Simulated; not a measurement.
# AlP (singlet): inputs that go wrong at distance Al1–P2 = 3.305 Å

2 inputs are run for AlP (singlet) as typed; the log has to tell whether the result can be used and what must change.

Computed with an electronic-structure code, Gaussian basis. Level: the settings change from run to run.

22 further runs of the same task are left out: 16 that didn't finish, 6 set aside as unsound or not needed.

### Step 1. The system

The geometry derives from a PBE0/def2-TZVP stationary point (not a proven minimum). One bond is set to the value named and the two fragments are kept rigid.

2 atoms, charge 0, spin multiplicity 1.

Atoms are counted from 1 here; the program's logs count them from 0.

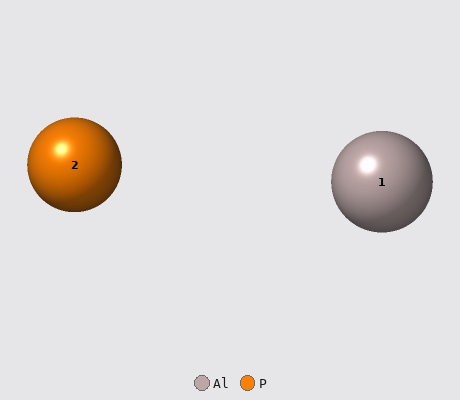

The geometry (aluminium light grey, phosphorus orange); atoms are numbered from 1 in the order of the file.

### Step 2. Attempt 1

The input, in.yaml:

```yaml
crystal:
  periodic: [false, false, false]
  atoms:
    - {symbol: Al, position_ang: [0.000000, 0.000000, 0.000000]}
    - {symbol: P, position_ang: [0.000000, 0.000000, 3.305000]}
basis:
  gaussian: {orbitals: 6-31G}
correlation: {active_space: {window: {electrons: 2, orbitals: 2}, states: [{multiplicity: 1, weights: [1, 1, 1, 1, 1, 1, 1, 1, 1, 1, 1, 1, 1, 1, 1, 1, 1, 1, 1, 1, 1, 1, 1, 1, 1, 1, 1, 1, 1, 1]}]}}
```

Command:

```bash
dft run in.yaml --threads 1 --pin off --events-out ev --progress --plain --max-ram 2393MiB
```

The program printed:

```text
Functional definition: HF
  name "HF"
  cite "Fock, Z. Phys. 61, 126 (1930) doi:10.1007/BF01340294"
  parent pbe
  exchange = exact_x
  correlation = 0
490 factors; integrals over basis functions are off by at most 1.4e-7 eV
mean field evaluation 1: about -15848.9910 eV, gradient 8.9e0 eV
mean field evaluation 2: about -15848.9917 eV, gradient 8.9e0 eV
mean field evaluation 4: about -15849.7210 eV, gradient 8.5e-1 eV
mean field evaluation 8: about -15849.7377 eV, gradient 4.0e-3 eV
mean field evaluation 16: about -15845.6310 eV, gradient 1.1e1 eV
mean field evaluation 32: about -15848.3900 eV, gradient 2.1e-2 eV
mean field evaluation 64: about -15848.5013 eV, gradient 9.0e-1 eV
mean field evaluation 96: about -15848.3905 eV, gradient 2.7e-1 eV
mean field -15849.73765637 eV, -582.4671155334 hartree, gradient 2.0e-6 eV, S^2 0.000000; 9 other end points of the search recorded, 0 dependent functions left out
reference -15849.73765637 eV, -582.4671155334 hartree; 14, 14 occupied and 12, 12 virtual orbitals, 490 factors
Error: 30 states are sought, and the space of determinants holds 3 states of this symmetry and spin
```

Run time: 0.39 s. Hardware: 1 thread of Arm Neoverse V2, shared host.

Diagnosis: The run stopped with an error. The list of states asked for (weights, spin or count) can't be met. Cure: mend what the message names.

### Step 3. Attempt 2

The input, in.yaml:

```yaml
crystal:
  periodic: [false, false, false]
  atoms:
    - {symbol: Al, position_ang: [0.000000, 0.000000, 0.000000]}
    - {symbol: P, position_ang: [0.000000, 0.000000, 3.305000]}
basis:
  gaussian: {orbitals: "6-31G*"}
correlation: {active_space: {window: {electrons: 2, orbitals: 2}}}
scf: {lower_state_search: light}
magnetization: {spin_polarized: true, initial_magnetization: 0}
```

Launched as before.

The program printed:

```text
Error: invalid value for `correlation.active_space`: it starts from restricted Hartree–Fock orbitals; set hamiltonian.xc: hf without magnetization.spin_polarized
```

Wall time 0.03 s (1 thread of Arm Neoverse V2, shared host).

What is wrong: The run was refused. An active space is asked on unrestricted orbitals. To mend it, drop spin_polarized: true.

### Step 4. Summary

```tsv
attempt	level	ended	cause	time
1	CASSCF(2,2)/6-31G	stopped by an error	the list of states asked for (weights, spin or count) can't be met	0.39 s
2	CASSCF(2,2)/6-31G*	refused	an active space is asked on unrestricted orbitals	0.03 s
```

1 stopped by an error, 1 refused.
